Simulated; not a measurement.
System: NiH2O2, space group C2.

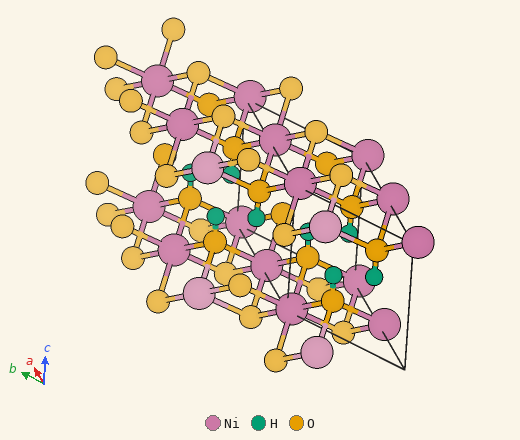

The structure (nickel pink, hydrogen teal, oxygen orange). 1×2×1 cells are drawn. Some periodic images of atoms are drawn too.

Symmetry: C2, No. 5, monoclinic system. Conventional cell: a = 5.460 Å, b = 3.153 Å, c = 4.663 Å, α = 90.00°, β = 90.58°, γ = 90.00°. Nearest to Ni lie 6 O at 2.08 to 2.09 Å. Nearest to H lie 1 O at 0.97 Å. Nearest to O lie 1 H at 0.97 Å and 3 Ni at 2.08 to 2.09 Å. Farther neighbours and most contacts between anions are not listed.

```xyz
10
Lattice="5.4602 -3.1534 0.0000 5.4602 0.0000 0.0000 -0.0470 0.0000 4.6628" Properties=species:S:1:pos:R:3 pbc="T T T"
Ni    8.1903   -1.8008    0.0000
Ni    5.4602   -0.2242    0.0000
H     1.7875   -0.1681    2.6646
H     4.5176   -1.7448    2.6646
H     3.6257   -0.1681    1.9982
H     6.3558   -1.7448    1.9982
O     1.7780   -0.2189    3.6356
O     4.5081   -1.7956    3.6356
O     3.6352   -0.2189    1.0272
O     6.3653   -1.7956    1.0272
```

Level of theory: PBE with U = 4.8 eV on Ni d; plane-wave spin-polarised DFT, collinear, default PAW files, self-consistent single point. Settings: cutoff 420 eV, 6×12×8 k-mesh, Fermi-Dirac occupations, smearing width 0.1 eV, search for lower states off, initial order antiferro q=(1/2,1/2,0) +-, supercell matrix ([2, 0, 0], [1, 1, 0], [0, 0, 1]), start orbitals matrices of the lowest run so far, PAW set soft 2, starting moments 2 -2 0 0 0 0 0 0 0 0 μB. Functional: PBE with U = 4.8 eV on Ni d. The cell is a computed entry of a database, at its computed volume; whether it is the phase that this substance takes at low temperature was not checked, so the results belong to this structure alone. The program's own search for lower states was off in the run that this rests on.

**Question.** Give the site moment at this level of theory.

Opposed moments of equal size cancel, so the cell has no net moment. Symmetry leaves 3 kinds of site among the 10 atoms, and equivalent atoms carry values of equal size. Of the site moment by atom, the largest in size is 1.70 μB, on Ni1.

Site moment by atom:

```tsv
atom	site moment (μB)
Ni1	1.70
Ni2	-1.70
H3	0.00
H4	0.00
H5	0.00
H6	0.00
O7	0.02
O8	-0.02
O9	0.02
O10	-0.02
```

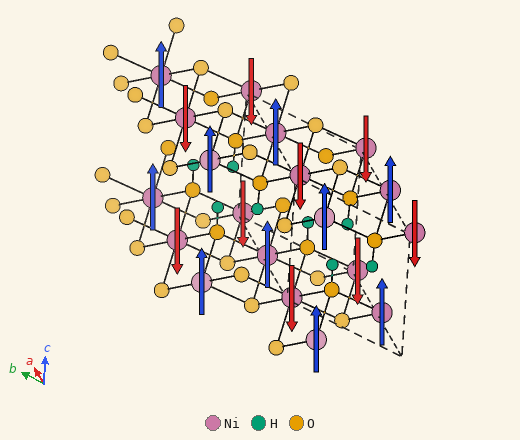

Site moment as arrows, the longest 1.70 μB. Up and down stand for the sign. Arrows give size and sign along the axis of quantisation, drawn up and down the page. The two directions have two colours. 1×2×1 cells are drawn.

Measured cost: 77 s on 4 threads of Arm Neoverse V1, shared host (SCF, PBE+U, spin-polarised, NiH2O2, 10 atoms, k-mesh 6×12×8, cutoff 420 eV).

[Logs and program files are shortened in this print: banners, set-up blocks, solver, clock and traceback lines can be left out without a mark of their own.]

[Logs are printed without paths, hosts, clocks, repeated set-up lines and the standing remarks that a program may print on its own settings, such as how far it seeks lower states.]

[Hosts, paths, dates, database ids (printed as entryN), source tags and the programs' standing remarks are cut or masked in the printed files.]

[Where a cell is said to come from a database of computed structures, the database is the Materials Project.]
